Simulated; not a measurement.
Single-point calculation of Cs

System: Cs (Pbcm, 4 atoms in the cell).
Method: DFT r2SCAN, scalar-relativistic, plane waves, PAW, no spin polarisation.

The structure derives from a Materials Project entry.

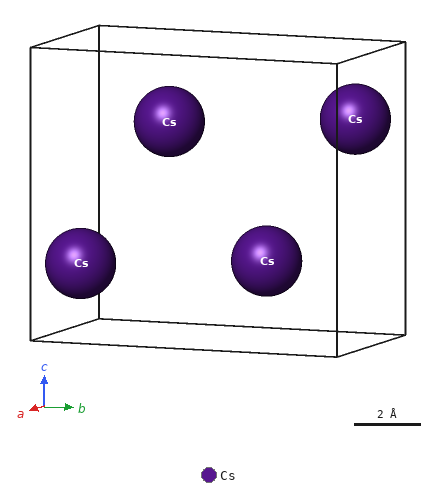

The structure as given in the input (spheres-only view of the cell of the calculation, seen slightly off an axis).

The input
```yaml
crystal:
  lattice:
    - [5.51925725, 0.0, 0.0]
    - [0.0, 10.0516815, 0.0]
    - [0.0, 0.0, 8.98807487]
  atoms:
    - { symbol: Cs, position: [0.73930103, 0.3947436, 0.75] }
    - { symbol: Cs, position: [0.26069897, 0.6052564, 0.25] }
    - { symbol: Cs, position: [0.73930103, 0.1052564, 0.25] }
    - { symbol: Cs, position: [0.26069897, 0.8947436, 0.75] }
basis:
  ecutwfc: 500
  fft_grid_basis: typed
kpoints:
  mp_grid: { grid: [6, 4, 4] }
hamiltonian:
  xc: r2scan
  pseudopotentials: { kind: paw }
scf:
  occupations: { method: gaussian, width: 0.05 }
output:
  forces: true
  stress: true
  eigenvalues: true
  bader: true
  write_density: true
  volumetric_format: npy
```

Run on 1 thread of Arm Neoverse N1, 98 GiB of memory available, shared host.

Launch command:
```bash
dft run input.yaml --threads 1 --pin off --max-ram 2560MiB --backend cpu --events-out ev --progress --plain --runs-dir out
```

What the program printed
```
Engine: dft, aarch64-unknown-linux-gnu
Pseudopotentials: kind: paw
Pseudopotential: Cs, paw, valence charge 9, recommended cutoff 500 eV (meta_gga), Cs.paw
Functional definition: r2SCAN
  parameter k0 = 0.174
  parameter k1 = 0.065
  parameter a1 = 4.9479
  exchange = r2scan_x(k0 = k0, k1 = k1, a1 = a1)
  correlation = r2scan_c
Crystal: 4 atoms, lattice volume = 498.639 Å³
Basis set: ecut = 500 eV, 12641 PW (Γ), exchange–correlation on 180×300×288 points (64 copies of the dense FFT grid, shifted against one another)
Bands: 22, of which v1, the nominal top of the filled ones, is band 18 counted from 1 (17 counted from 0)
Symmetry: 8 space group operations
Space group: Pbcm (ITA 57), of the structure as read, at distance tolerance 7.9e-5 Å
k-points: 36 of 96
Non-local potential: Cs, projectors of the file, l = 0: 3, l = 1: 2, l = 2: 2, l = 3: 2
PAW form: soft (Blöchl's): semilocal exchange-correlation on the pseudo side does not see the compensation charge
PAW frozen core: Cs, regenerated for the run's functional (the file was generated under x = pbe(κ = 0.804, μ = 0.2195149727645171), c = pbe(β = 0.06672455060314922))
PAW one-centre angular grid: Cs, 302 points (default); XC on 160 Gauss nodes
Initial density: superposition of atomic densities (neutral atoms: chi_scale 0, normalization atom), corrected by the library's trained network
Initial wavefunctions: pseudopotential atomic-orbital guess
Functional: x = r2scan, c = r2scan; τ floored in thin density (d = 2e-4 eV/Å³)
SCF iter   1: F=—  HF=-22743.659255 eV  |F-HF|=—  |Δ(HF+E_count)|=         —  Δρ=2.13e-3  dr2=2.84e-2  dr2_τ=6.44e-4  ethr=1.77e-3  ⟨swp⟩=7.1  Hψ=3923  notcnv=0
preconditioner: auto → Kerker (q_TF=auto, 1.761 Å⁻¹)  [metal: Δε(μ)=0.007 eV  Ē_g=1.266 eV  σ=0.050 eV  W_gap=0.08  n_scr=42 (ndim 8)  ℏωp=3.3 eV  f_vac=0.000  D(μ)=6.72/eV (n_scr^D=38)]
SCF iter   2: F=—  HF=-22743.670955 eV  |F-HF|=—  |Δ(HF+E_count)|=   1.17e-2  Δρ=1.13e-3  dr2=1.05e-2  dr2_τ=3.84e-4  ethr=7.88e-5  ⟨swp⟩=2.2  Hψ=1886  notcnv=0  defer=2
SCF iter   3: F=—  HF=-22743.674407 eV  |F-HF|=—  |Δ(HF+E_count)|=   3.45e-3  Δρ=3.16e-4  dr2=1.97e-3  dr2_τ=3.01e-5  ethr=2.93e-5  ⟨swp⟩=2.0  Hψ=1436  notcnv=0  defer=2
SCF iter   4: F=—  HF=-22743.675666 eV  |F-HF|=—  |Δ(HF+E_count)|=   1.26e-3  Δρ=1.42e-4  dr2=4.11e-4  dr2_τ=5.85e-6  ethr=5.48e-6  ⟨swp⟩=2.1  Hψ=1306  notcnv=0  defer=2
SCF iter   5: F=—  HF=-22743.675569 eV  |F-HF|=—  |Δ(HF+E_count)|=   9.71e-5  Δρ=4.56e-5  dr2=2.01e-5  dr2_τ=5.40e-7  ethr=1.14e-6  ⟨swp⟩=2.0  Hψ=1416  notcnv=0  defer=2
SCF iter   6: F=—  HF=-22743.675547 eV  |F-HF|=—  |Δ(HF+E_count)|=   2.21e-5  Δρ=2.73e-5  dr2=1.92e-5  dr2_τ=2.84e-8  ethr=5.59e-8  ⟨swp⟩=2.0  Hψ=1449  notcnv=0  defer=2
SCF iter   7: F=—  HF=-22743.675543 eV  |F-HF|=—  |Δ(HF+E_count)|=   4.01e-6  Δρ=7.50e-6  dr2=8.44e-7  dr2_τ=1.19e-8  ethr=5.33e-8  ⟨swp⟩=2.0  Hψ=1258  notcnv=0  defer=2
SCF iter   8: F=-22743.675544 eV  HF=-22743.675544 eV  |F-HF|=2.29e-8  |Δ(HF+E_count)|=   5.76e-7  Δρ=1.62e-6  dr2=4.08e-8  dr2_τ=4.82e-10  ethr=2.78e-10  ⟨swp⟩=7.0  Hψ=5124  notcnv=0
SCF 1 converged in 8 iterations: F = -22743.675544 eV  dr2 = 4.08e-8
  greatest PAW one-centre occupation: 0.916 electrons in one spin orbital (limit 2), on the Cs atom at site 3 (counted from 0), in its partial waves of l = 0
```

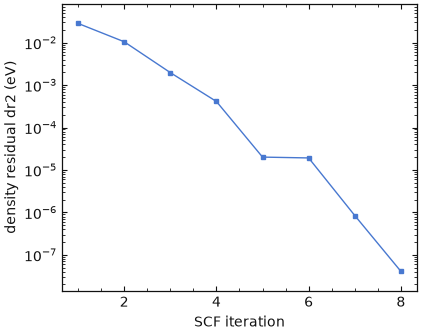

Convergence of the self-consistent field: density residual dr2 against the SCF iteration. The residual falls at every step.

```
SCF converged after 8 iterations
Free energy (F): -22743.675544 eV
Harris-Foulkes:  -22743.675544 eV  (|F-HF|=2.29e-8)
Internal energy: -22743.667439 eV  (E = F + TS)
E sigma→0 (E₀):  -22743.671491 eV
Entropy (-TS):   -0.008105 eV (-2.026 meV/atom)
Fermi energy:    1.991018 eV
--- Per-component energies (eV) ---
  E_band       = -400.122834
  E_kinetic    = 562.909341
  E_local      = -1632.460872  (includes V_loc(G=0)·N_el)
  E_nonlocal   = 117.046457
  E_hartree    = 573.240210
  E_xc         = -643.282349
  E_vxc        = -542.172978  (∫ρ·V_xc dr)
  E_paw        = -20373.212426  (= ΣΔE_a)
  E_vpaw       = -79.171997  (= ΣTr[D̂ρ^β])
  E_aug_tail   = -0.000001  (compensation charges beyond the density's cutoff)
  E_vtau       = 27.244815  (kinetic-family band-sum trace: ∫τ·v_τ [+ j·A + Jᵃ·Aᵃ] dr)
  E_ewald      = -1348.107316
  E_core_change = 0.199517  (= ΣΔE_core)
  E_smearing   = -0.008105  (= −TS)
  E_closure    = 0.000000  (closes the sum)
  Σ components = -22743.675544   (vs F -22743.675544, Δ=0.00e0)
--- Forces (eV/Å), atoms counted from 1 ---
  atom   1  Cs     0.01298867     0.01157523     0.00000000
  atom   2  Cs    -0.01298867    -0.01157523     0.00000000
  atom   3  Cs     0.01298867    -0.01157523     0.00000000
  atom   4  Cs    -0.01298867     0.01157523     0.00000000
  max |Σ_I F_I| component: 1.73e-18 eV/Å
--- Stress (GPa, compression-positive) ---
        0.005972       0.000000      -0.000000
        0.000000      -0.059978       0.000000
       -0.000000       0.000000       0.049282
  P = ⅓ Tr σ = -0.0016 GPa (-0.016 kbar)
--- Band table (eV; the first three rows and the last of 36) ---
  k-point 0: bands = ["-22.8514", "-22.8465", "-22.8462", "-22.8459", "-9.3558", "-9.3278", "-9.3140", "-9.2891", "-9.2890", "-9.2721", "-9.2650", "-9.2503", "-9.2487", "-9.2428", "-9.2412", "-9.2399", "0.2783", "1.9762", "2.1008", "2.1081", "2.6684", "2.9894"]
  k-point 1: bands = ["-22.8506", "-22.8467", "-22.8465", "-22.8463", "-9.3396", "-9.3394", "-9.3324", "-9.2749", "-9.2725", "-9.2687", "-9.2642", "-9.2547", "-9.2521", "-9.2492", "-9.2446", "-9.2439", "0.4435", "1.5707", "2.0453", "2.1441", "2.8540", "2.9699"]
  k-point 2: bands = ["-22.8487", "-22.8487", "-22.8464", "-22.8464", "-9.3457", "-9.3457", "-9.2995", "-9.2995", "-9.2638", "-9.2638", "-9.2603", "-9.2603", "-9.2525", "-9.2525", "-9.2465", "-9.2465", "0.9078", "0.9078", "2.1657", "2.1657", "2.7513", "2.7513"]
  k-point 35: bands = ["-22.8456", "-22.8456", "-22.8456", "-22.8456", "-9.3409", "-9.3409", "-9.3409", "-9.3409", "-9.2812", "-9.2812", "-9.2812", "-9.2812", "-9.2616", "-9.2616", "-9.2616", "-9.2616", "2.2633", "2.2633", "2.2633", "2.2633", "2.7944", "2.7944"]
--- Bader charges: 4 sites ---
  site symbol  charge [e]  shift [e]
     0     Cs      0.0000     0.0000
     1     Cs      0.0000     0.0000
     2     Cs      0.0000     0.0000
     3     Cs      0.0000     0.0000
  estimated error of the sums over rays = 2.9e-4 e
```

Results in brief

| quantity | value |
| --- | --- |
| outcome | converged |
| space group (tolerance 0.01 Å) | Pbcm (57) |
| electrons treated | 36 |
| free energy | −22743.6755 eV |
| Fermi energy | 1.991 eV |
| gap on the k-point mesh | none (metallic) |
| pressure | 0.00 GPa |
| largest force (length of the vector) | 0.017 eV/Å |
| wall time | 3.1 min |
| peak memory | 1.8 GiB |
